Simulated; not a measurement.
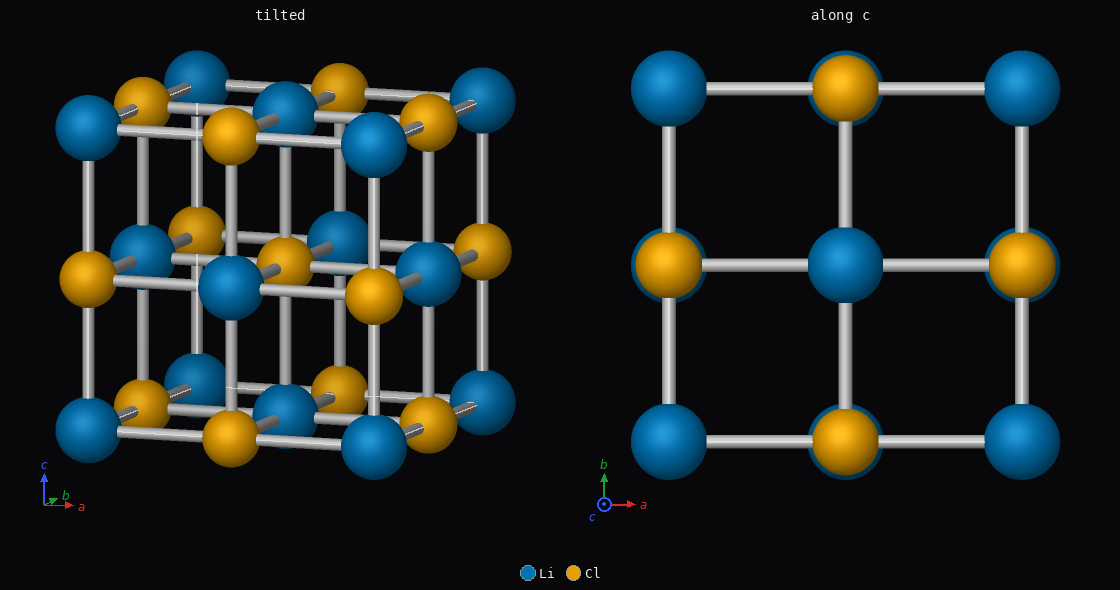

Ball-and-stick representation of a periodic structure, projected slightly off an axis and along the c axis. One conventional unit cell is framed, with atoms on its boundary repeated. Cell: a = 5.10 Å, b = 5.10 Å, c = 5.10 Å, α = 90.00°, β = 90.00°, γ = 90.00°.

Starting structure: a structure as deposited in the Crystallography Open Database, scaled to 97.4 % of the listed volume. The atoms were relaxed in a fixed cell with DFT, PAW plane waves, r2SCAN.

**Explain the picture.**

The stoichiometry is LiCl. Symmetry: Fm-3m (No. 225), face-centred cubic lattice. Its structure type: rock salt (NaCl type). It has 8 atoms to the cell (4 Li, 4 Cl). The coordination shell of Li holds six Cl in an octahedral arrangement at about 2.5 Å. Cl is linked to six Li in an octahedral arrangement at about 2.5 Å. The bonds build a three-dimensional framework.

The calculation used DFT, PAW plane waves, r2SCAN, with a kinetic-energy cutoff of 500 eV, k-points about 0.24 Å⁻¹ apart, cold smearing of 0.22 eV, no spin polarisation.

**Does it come out as a metal, or with a gap?**

An insulator at this level, with a gap of 7.34 eV on the k-mesh.

**What are the atomic charges by Bader's partition?**

Li +0.91 e; Cl -0.91 e.

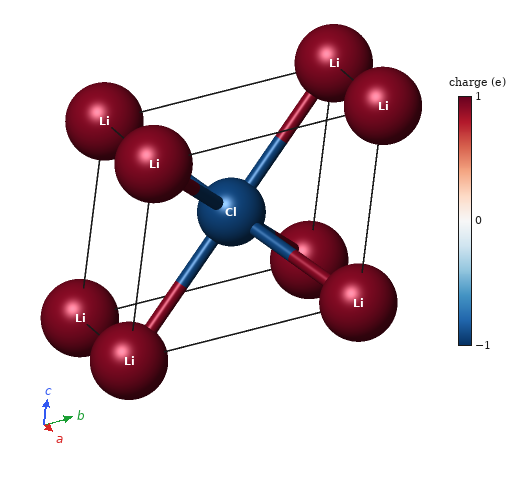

The atoms coloured by those charges. The run's cell of 2 atoms is drawn, so axes and origin can differ from the first picture.

**Are forces and stress small enough to call this relaxed?**

Nearly. All forces vanish to within 0.01 eV/Å. The pressure is 0.3 GPa, so the cell would expand.

Cost: the run behind this (2 atoms in its input) took 4.8 s (wall time) on 2 threads of Intel Xeon 6975P-C (Granite Rapids). The command was `dft run input.yaml --threads 2 --pin off --max-ram 3584MiB --backend cpu --events-out ev --progress --plain --runs-dir out`. The host was shared, so the time is rough. The program was a development build.
